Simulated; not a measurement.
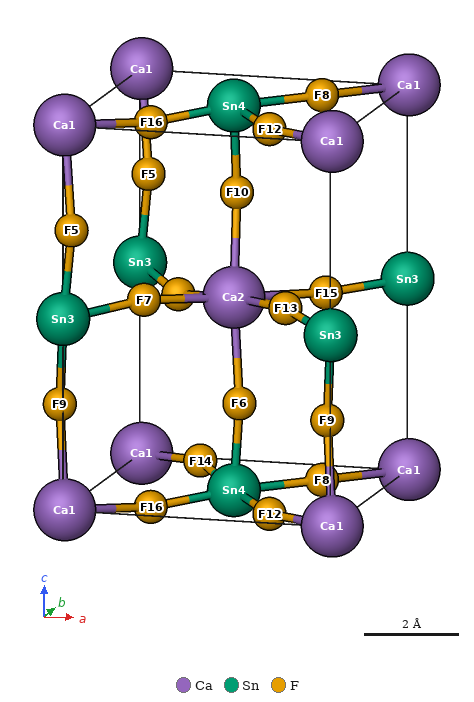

Fig. 1: The input geometry (ball-and-stick view of the cell of the calculation, seen slightly off an axis; atoms are numbered from 1 in the order of the input).

**Single-point calculation, with input and output: CaSnF$_{6}$**

System: CaSnF$_{6}$ (16 atoms in the cell).
Method: DFT PBEsol, scalar-relativistic, plane waves, PAW, no spin polarisation.

The structure derives from a Materials Project entry. It belongs to a series of runs on one base structure; here: last frame at 200 K on a finer mesh. Figures and captions count atoms from 1; the log counts them from 0 in places.

## Input file
```yaml
crystal:
  lattice:
    - [4.2189248981, 4.2189248981, 0.0]
    - [-4.2189248981, 4.2189248981, 0.0]
    - [0.0, 0.0, 8.4378497962]
  atoms:
    - { symbol: Ca, position: [0.005650117, 0.003876433, 0.0015169467] }
    - { symbol: Ca, position: [0.497319213, 0.4920064993, 0.5030487374] }
    - { symbol: Sn, position: [0.0015395163, 0.9975610388, 0.4984310788] }
    - { symbol: Sn, position: [0.4959078638, 0.496848357, 0.0008138448] }
    - { symbol: F, position: [0.0405252738, 0.9710082846, 0.7341105035] }
    - { symbol: F, position: [0.5232661711, 0.4742018876, 0.2308625169] }
    - { symbol: F, position: [0.2367350006, 0.2298647243, 0.5240918558] }
    - { symbol: F, position: [0.7631760633, 0.7137779244, 0.0073862432] }
    - { symbol: F, position: [0.9736049502, 0.0510332788, 0.2680307663] }
    - { symbol: F, position: [0.4913575035, 0.5528099663, 0.7667144139] }
    - { symbol: F, position: [0.2156082325, 0.749893527, 0.461156262] }
    - { symbol: F, position: [0.7035397381, 0.2380773012, 0.9862465251] }
    - { symbol: F, position: [0.7644232171, 0.2335813324, 0.5241498704] }
    - { symbol: F, position: [0.2946492238, 0.7597801638, 0.0308653331] }
    - { symbol: F, position: [0.7584620178, 0.7785167566, 0.4844152964] }
    - { symbol: F, position: [0.2443385115, 0.2910724375, 0.9770569282] }
basis:
  ecutwfc: 420
kpoints:
  mp_grid: { grid: [4, 4, 4] }
hamiltonian:
  xc: pbesol
scf:
  occupations: { method: fermi_dirac, width: 0.02 }
output:
  forces: true
  stress: true
  eigenvalues: true
  populations: true
```

Run on 4 threads of an x86-64 CPU, shared host.

Launch command:
```bash
dft run input.yaml --threads 4 --pin off --max-ram 5120MiB --backend cpu --events-out ev --progress --plain --runs-dir out
```

## Log
```
Engine: dft, x86_64-unknown-linux-gnu
Pseudopotentials: kind: paw
Pseudopotential: Ca, paw, valence charge 10, recommended cutoff 420 eV (normal), Ca.paw
Pseudopotential: Sn, paw, valence charge 14, recommended cutoff 420 eV (normal), Sn.paw
Pseudopotential: F, paw, valence charge 7, recommended cutoff 420 eV (normal), F.paw
Functional definition: PBEsol
  exchange = pbesol_x
  correlation = pbesol_c
Crystal: 16 atoms, lattice volume = 300.376 Å³
Basis set: ecut = 420 eV, 5845 PW (Γ), exchange–correlation on 80×80×120 points (8 copies of the dense FFT grid, shifted against one another)
Bands: 82, of which v1, the nominal top of the filled ones, is band 66 counted from 1 (65 counted from 0)
Symmetry: 1 space group operations
Space group: P1 (ITA 1), of the structure as read, at distance tolerance 6.7e-5 Å
k-points: 36 of 64 (time reversal used)
Non-local potential: Ca, projectors of the file, l = 0: 3, l = 1: 2, l = 2: 2
Non-local potential: Sn, projectors of the file, l = 0: 2, l = 1: 2, l = 2: 2, l = 3: 2
Non-local potential: F, projectors of the file, l = 0: 2, l = 1: 2, l = 2: 1
PAW form: soft (Blöchl's): semilocal exchange-correlation on the pseudo side does not see the compensation charge
PAW frozen core: Ca, regenerated for the run's functional, and the local potential with it (the file was generated under x = pbe(κ = 0.804, μ = 0.2195149727645171), c = pbe(β = 0.06672455060314922))
PAW frozen core: Sn, regenerated for the run's functional, and the local potential with it (the file was generated under x = pbe(κ = 0.804, μ = 0.2195149727645171), c = pbe(β = 0.06672455060314922))
PAW frozen core: F, regenerated for the run's functional, and the local potential with it (the file was generated under x = pbe(κ = 0.804, μ = 0.2195149727645171), c = pbe(β = 0.06672455060314922))
PAW one-centre angular grid: Ca, 110 points (default); XC on 64 Gauss nodes
PAW one-centre angular grid: Sn, 590 points (default); XC on 64 Gauss nodes
PAW one-centre angular grid: F, 110 points (default); XC on 64 Gauss nodes
Initial density: superposition of atomic densities (neutral atoms: chi_scale 0, normalization atom), corrected by the library's trained network
Initial wavefunctions: pseudopotential atomic-orbital guess
Functional: x = pbesol(κ = 0.804, μ = 0.12345679012345678), c = pbesol(β = 0.046)
SCF iter   1: F=—  HF=-25107.774934 eV  |F-HF|=—  |Δ(HF+E_count)|=         —  Δρ=1.12e-2  dr2=2.48e-1  ethr=1.77e-3  ⟨swp⟩=8.7  Hψ=15401  notcnv=0  defer=116
preconditioner: auto → Resta (q_TF=auto, 2.379 Å⁻¹)  ε∞=2.7  [insulator: Δε(μ)=5.175 eV  Ē_g=18.395 eV  σ=0.020 eV  W_gap=1.00  n_scr=66 (ndim 8)  ℏωp=24.2 eV  f_vac=0.334  D(μ)=0.00/eV (n_scr^D=0)  ε∞_Penn≈2.7]
SCF iter   2: F=—  HF=-25107.706054 eV  |F-HF|=—  |Δ(HF+E_count)|=   6.89e-2  Δρ=2.37e-3  dr2=8.84e-3  ethr=1.88e-4  ⟨swp⟩=2.0  Hψ=4841  notcnv=0  defer=379
SCF iter   3: F=—  HF=-25107.703767 eV  |F-HF|=—  |Δ(HF+E_count)|=   2.29e-3  Δρ=7.00e-4  dr2=1.51e-3  ethr=6.70e-6  ⟨swp⟩=2.8  Hψ=4618  notcnv=0  defer=379
SCF iter   4: F=—  HF=-25107.703609 eV  |F-HF|=—  |Δ(HF+E_count)|=   1.58e-4  Δρ=1.70e-4  dr2=1.01e-4  ethr=1.15e-6  ⟨swp⟩=2.2  Hψ=4634  notcnv=0  defer=379
SCF iter   5: F=—  HF=-25107.703633 eV  |F-HF|=—  |Δ(HF+E_count)|=   2.34e-5  Δρ=1.45e-4  dr2=3.94e-5  ethr=7.68e-8  ⟨swp⟩=2.0  Hψ=4877  notcnv=0  defer=379
SCF iter   6: F=—  HF=-25107.703065 eV  |F-HF|=—  |Δ(HF+E_count)|=   5.68e-4  Δρ=2.22e-5  dr2=1.71e-6  ethr=2.99e-8  ⟨swp⟩=2.0  Hψ=5206  notcnv=0  defer=379
SCF iter   7: F=—  HF=-25107.703066 eV  |F-HF|=—  |Δ(HF+E_count)|=   8.67e-7  Δρ=1.05e-5  dr2=3.70e-7  ethr=1.30e-9  ⟨swp⟩=2.0  Hψ=4486  notcnv=0  defer=379
SCF iter   8: F=-25107.703066 eV  HF=-25107.703066 eV  |F-HF|=2.29e-8  |Δ(HF+E_count)|=   1.26e-7  Δρ=5.26e-6  dr2=5.87e-8  ethr=7.58e-11  ⟨swp⟩=12.6  Hψ=16089  notcnv=0
SCF 1 converged in 8 iterations: F = -25107.703066 eV  dr2 = 5.87e-8
  greatest PAW one-centre occupation: 0.997 electrons in one spin orbital (limit 2), on the Sn atom at site 2 (counted from 0), in its partial waves of l = 2
```

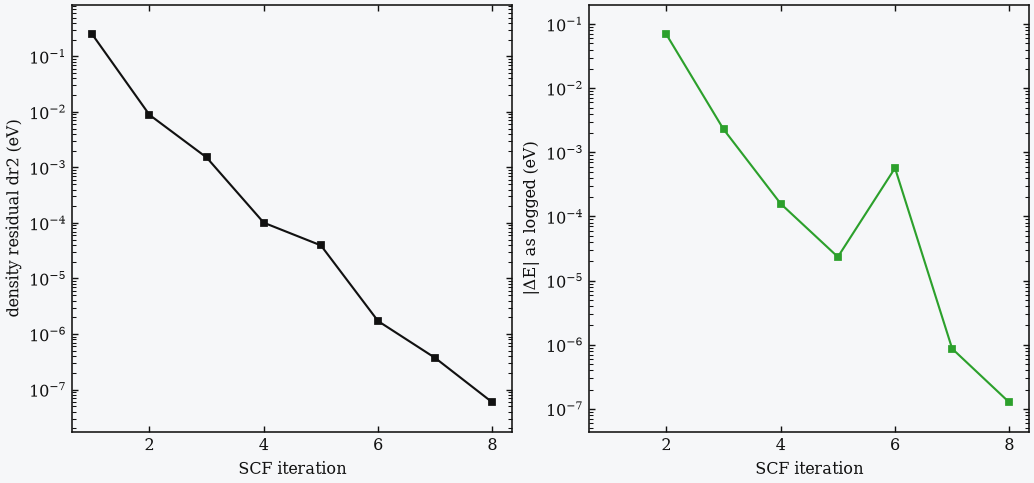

Fig. 2: Convergence of the self-consistent field: density residual dr2 and size of the energy change against the SCF iteration. The residual falls at every step.

```
SCF converged after 8 iterations
Free energy (F): -25107.703066 eV
Harris-Foulkes:  -25107.703066 eV  (|F-HF|=2.29e-8)
Internal energy: -25107.703066 eV  (E = F + TS)
E sigma→0 (E₀):  -25107.703066 eV
Fermi energy:    1.735643 eV
--- Per-component energies (eV) ---
  E_band       = -1417.672052
  E_kinetic    = 3402.402956
  E_local      = -14249.795853  (includes V_loc(G=0)·N_el)
  E_nonlocal   = 960.779632
  E_hartree    = 5939.283022
  E_xc         = -1961.912367
  E_vxc        = -1737.732923  (∫ρ·V_xc dr)
  E_paw        = -12155.712838  (= ΣΔE_a)
  E_vpaw       = -1671.904675  (= ΣTr[D̂ρ^β])
  E_aug_tail   = 0.024417  (compensation charges beyond the density's cutoff)
  E_ewald      = -7044.088615
  E_core_change = 1.316580  (= ΣΔE_core)
  E_smearing   = -0.000000  (= −TS)
  E_closure    = 0.000000  (closes the sum)
  Σ components = -25107.703066   (vs F -25107.703066, Δ=0.00e0)
--- Forces (eV/Å), atoms counted from 1 ---
  atom   1  Ca     0.00020627    -0.36832592    -0.05720656
  atom   2  Ca    -0.15673919     0.34991125    -0.13925487
  atom   3  Sn    -0.33173743     0.14496848     0.47511234
  atom   4  Sn    -0.03081708     1.69745484    -0.49216367
  atom   5  F     -0.11790878    -0.30692444    -0.29626866
  atom   6  F     -0.03974113    -0.23764271     0.53393206
  atom   7  F      0.05298543    -0.04382594    -0.31572486
  atom   8  F     -0.03394831    -0.67172886    -0.05715367
  atom   9  F      0.19022133     0.18563052    -0.12216282
  atom  10  F      0.15875025    -0.14384783     0.22432547
  atom  11  F      0.07631466     0.17332220     0.09093867
  atom  12  F     -0.02452360     0.09360480    -0.17992427
  atom  13  F      0.25585365     0.07469478     0.10477435
  atom  14  F      0.07028746    -0.14582785    -0.05545489
  atom  15  F      0.03566804    -0.49094432     0.16509112
  atom  16  F     -0.10489500    -0.31047106     0.12113327
  max |Σ_I F_I| component: 4.79e-5 eV/Å
--- Stress (GPa, compression-positive) ---
       -1.845870       0.126144      -0.197960
        0.126144      -0.927077      -0.441487
       -0.197961      -0.441487      -1.513053
  P = ⅓ Tr σ = -1.4287 GPa (-14.287 kbar)
--- Band table (eV; the first three rows and the last of 36) ---
  k-point 0: bands = ["-36.8385", "-36.7451", "-21.7905", "-21.7426", "-21.6609", "-21.6093", "-21.3425", "-21.2810", "-21.0564", "-20.9544", "-20.9304", "-20.8817", "-20.8358", "-20.6114", "-19.1625", "-19.1489", "-19.1410", "-19.1349", "-19.1307", "-19.1301", "-18.0988", "-18.0910", "-18.0635", "-18.0527", "-17.7517", "-17.7363", "-17.7211", "-17.6716", "-17.6472", "-17.6185", "-6.5071", "-6.4174", "-3.9398", "-3.8678", "-3.8316", "-3.7834", "-3.7697", "-3.6551", "-2.5991", "-2.5605", "-2.5583", "-2.5520", "-2.5176", "-2.4122", "-2.3297", "-2.3208", "-2.1251", "-1.9970", "-1.9053", "-1.8760", "-1.8181", "-1.7801", "-1.7395", "-1.7026", "-1.6362", "-1.6274", "-1.6080", "-1.5500", "-1.5413", "-1.5216", "-1.4702", "-1.3546", "-1.1193", "-1.0930", "-0.9759", "-0.9577", "4.3838", "4.9952", "8.3604", "8.3883", "8.4825", "8.5160", "8.5256", "8.6002", "8.6580", "8.7404", "9.9118", "9.9438", "9.9738", "10.0887", "10.1726", "10.2431"]
  k-point 1: bands = ["-36.8385", "-36.7451", "-21.7983", "-21.7448", "-21.6807", "-21.6283", "-21.3566", "-21.3095", "-21.0542", "-20.9293", "-20.8895", "-20.8652", "-20.7600", "-20.6119", "-19.1626", "-19.1489", "-19.1404", "-19.1347", "-19.1305", "-19.1289", "-18.2730", "-18.2616", "-18.0779", "-18.0722", "-17.7446", "-17.7214", "-17.6641", "-17.6239", "-17.5749", "-17.5043", "-6.4613", "-6.3921", "-4.0064", "-3.9568", "-3.8694", "-3.8155", "-3.7835", "-3.7277", "-2.5917", "-2.5586", "-2.5253", "-2.4750", "-2.4109", "-2.3776", "-2.3239", "-2.2469", "-2.1905", "-2.0655", "-2.0049", "-1.8081", "-1.7891", "-1.7700", "-1.7352", "-1.6985", "-1.6611", "-1.6305", "-1.6206", "-1.5740", "-1.5448", "-1.5341", "-1.3750", "-1.3058", "-1.1460", "-1.0940", "-1.0060", "-0.9571", "4.5389", "4.9884", "8.2976", "8.3710", "8.4148", "8.4922", "8.5162", "8.5341", "8.6058", "8.6666", "9.7303", "9.9135", "9.9731", "10.1075", "10.1934", "10.2512"]
  k-point 2: bands = ["-36.8385", "-36.7451", "-21.8081", "-21.7478", "-21.6969", "-21.6458", "-21.3654", "-21.3291", "-21.0530", "-20.9287", "-20.8830", "-20.7982", "-20.6869", "-20.6128", "-19.1627", "-19.1488", "-19.1396", "-19.1346", "-19.1302", "-19.1272", "-18.4094", "-18.3938", "-18.0784", "-18.0727", "-17.7449", "-17.7213", "-17.6638", "-17.6234", "-17.4714", "-17.4088", "-6.4043", "-6.3732", "-4.1194", "-4.0729", "-3.8879", "-3.8158", "-3.7885", "-3.7519", "-2.5819", "-2.5662", "-2.4401", "-2.4113", "-2.3861", "-2.3777", "-2.2908", "-2.2539", "-2.1795", "-2.1354", "-1.9472", "-1.8649", "-1.7533", "-1.7434", "-1.7369", "-1.7225", "-1.6841", "-1.6373", "-1.6189", "-1.5862", "-1.5571", "-1.5433", "-1.2465", "-1.2412", "-1.2238", "-1.0945", "-1.0488", "-0.9565", "4.8327", "4.8481", "8.1736", "8.2939", "8.3837", "8.4839", "8.4956", "8.5468", "8.5625", "8.5997", "9.7831", "9.8702", "10.0136", "10.0565", "10.1619", "10.2507"]
  k-point 35: bands = ["-36.8385", "-36.7450", "-21.8082", "-21.7533", "-21.6995", "-21.6480", "-21.3570", "-21.3092", "-21.0582", "-20.9337", "-20.8911", "-20.7984", "-20.6875", "-20.6116", "-19.1626", "-19.1487", "-19.1396", "-19.1345", "-19.1302", "-19.1272", "-18.4136", "-18.3805", "-18.0910", "-18.0851", "-17.7412", "-17.7227", "-17.6614", "-17.6228", "-17.4715", "-17.4057", "-6.3578", "-6.3352", "-4.1106", "-4.0623", "-3.8253", "-3.7492", "-3.7345", "-3.6853", "-2.5653", "-2.5160", "-2.4560", "-2.4137", "-2.3785", "-2.3122", "-2.1726", "-2.1429", "-2.0791", "-2.0179", "-1.9723", "-1.8822", "-1.8812", "-1.8289", "-1.7778", "-1.7420", "-1.7371", "-1.6904", "-1.6750", "-1.6607", "-1.6104", "-1.5644", "-1.4952", "-1.3156", "-1.2374", "-1.2271", "-1.2194", "-1.0513", "5.1339", "5.1634", "8.3671", "8.3928", "8.4591", "8.4873", "8.5610", "8.6204", "8.8214", "8.9952", "9.1094", "9.1170", "9.2759", "9.3259", "10.2876", "10.3736"]
--- Löwdin populations: 16 sites ---
  site symbol       q [e]
     0     Ca      8.1976
     1     Ca      8.1968
     2     Sn     11.9384
     3     Sn     11.9401
     4      F      7.5859
     5      F      7.5763
     6      F      7.5851
     7      F      7.5987
     8      F      7.5819
     9      F      7.5850
    10      F      7.5789
    11      F      7.5809
    12      F      7.5934
    13      F      7.5835
    14      F      7.5767
    15      F      7.5761
  spilling = 0.005491 (of n_electrons = 132.000000)
```

## File populations.tsv
```
# site	symbol	l	j	q
# orbitals = lowdin
# n_electrons = 132.000000
# spilling = 0.005491
0	Ca	0_3S	-	1.993986
0	Ca	0_4S	-	0.213279
0	Ca	1_3P	-	5.990295
1	Ca	0_3S	-	1.993971
1	Ca	0_4S	-	0.212519
1	Ca	1_3P	-	5.990268
2	Sn	0_5S	-	0.776923
2	Sn	1_5P	-	1.164907
2	Sn	2_4D	-	9.996619
3	Sn	0_5S	-	0.778981
3	Sn	1_5P	-	1.164527
3	Sn	2_4D	-	9.996594
4	F	0_2S	-	1.893598
4	F	1_2P	-	5.692287
5	F	0_2S	-	1.885568
5	F	1_2P	-	5.690751
6	F	0_2S	-	1.888947
6	F	1_2P	-	5.696175
7	F	0_2S	-	1.899038
7	F	1_2P	-	5.699622
8	F	0_2S	-	1.889218
8	F	1_2P	-	5.692687
9	F	0_2S	-	1.892644
9	F	1_2P	-	5.692379
10	F	0_2S	-	1.890019
10	F	1_2P	-	5.688832
11	F	0_2S	-	1.890020
11	F	1_2P	-	5.690852
12	F	0_2S	-	1.892056
12	F	1_2P	-	5.701385
13	F	0_2S	-	1.891097
13	F	1_2P	-	5.692383
14	F	0_2S	-	1.886240
14	F	1_2P	-	5.690413
15	F	0_2S	-	1.884383
15	F	1_2P	-	5.691753
```

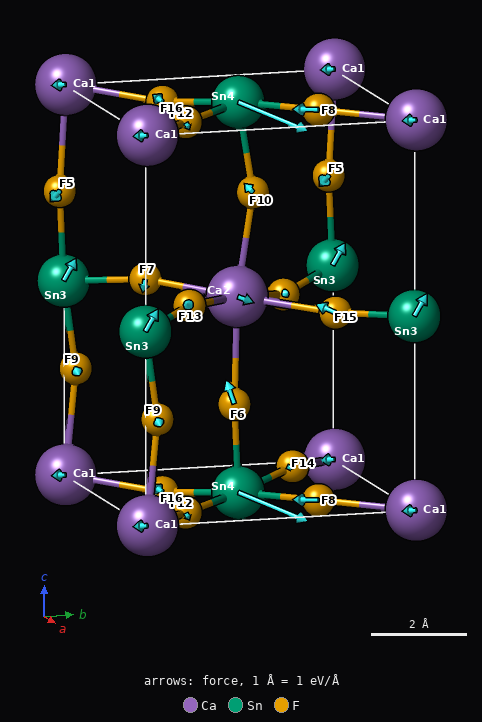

Fig. 3: Forces on the atoms as teal arrows (ball-and-stick view of the cell of the calculation, seen slightly off an axis; atoms are numbered from 1 in the order of the input). The largest act on Sn4 (1.77 eV/Å); F8 (0.68 eV/Å); Sn3 (0.60 eV/Å); F6 (0.59 eV/Å). The geometry is not a stationary point of this energy.

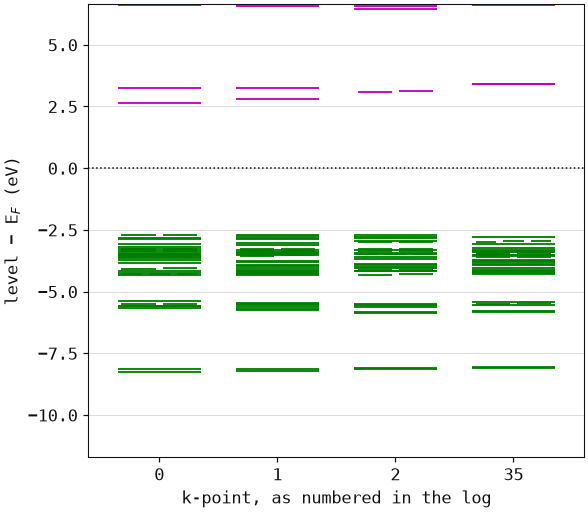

Fig. 4: Kohn–Sham levels near the Fermi level (dotted) at the few k-points that the log prints; levels within 0.02 eV of each other stand side by side. Among these points the highest filled and lowest empty levels are 5.34 eV apart, which is the gap on the mesh.

## Summary

```tsv
quantity	value
outcome	converged
space group (tolerance 0.01 Å)	P1 (1)
electrons treated	132
free energy	−25107.7031 eV
Fermi energy	1.736 eV
gap on the k-point mesh	5.34 eV
pressure	−1.43 GPa
largest force (length of the vector)	1.768 eV/Å
wall time	16 s (CPU time 61 s)
peak memory	1.2 GiB
```
